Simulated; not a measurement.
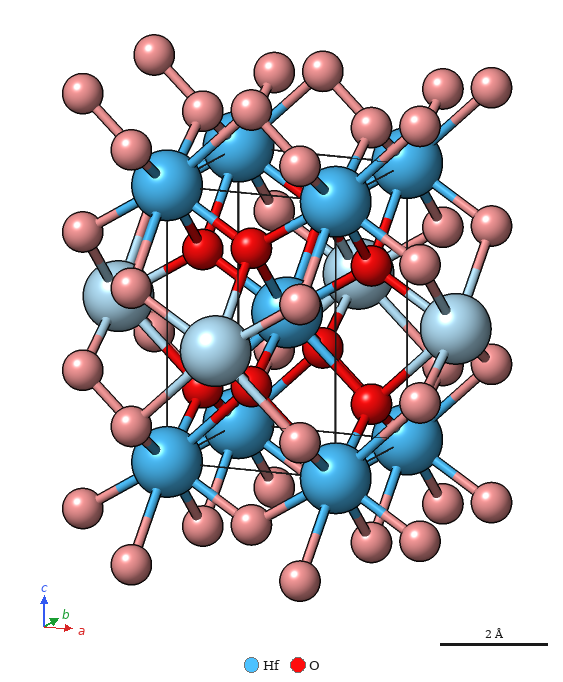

We look at a ball-and-stick model of the crystal slightly off an axis. Atoms at the boundary of the conventional unit cell (the box) are drawn once for each face, edge or corner they touch. The bonded neighbours beyond the faces are included, in fainter colours.

HfO2, space group P4_2/nmc (No. 137), a = 3.43 Å, b = 3.43 Å, c = 5.33 Å, α = 90.00°, β = 90.00°, γ = 90.00°.

Setup: unnamed code, DFT, r2SCAN, plane waves, PAW; 500 eV cutoff, the zone sampled with 6×6×4 points, no spin polarisation.

> What is the band gap, if any?

An insulator at this level, with a gap of 5.22 eV, indirect; the smallest direct gap is 5.33 eV.

> What is the clamped-ion dielectric constant?

ε∞ averages 4.7.

Origin of the cell: a structure listed in the Materials Project. The cell was then strained or its atoms displaced on purpose. A calculation with the program used it as input.

Run time: the run behind this (6 atoms in its input) took 42 s of wall time on one NVIDIA H100 GPU, with 2 threads of AMD EPYC 7R13 (Zen 3). The host was shared with other jobs. The program was a development build.
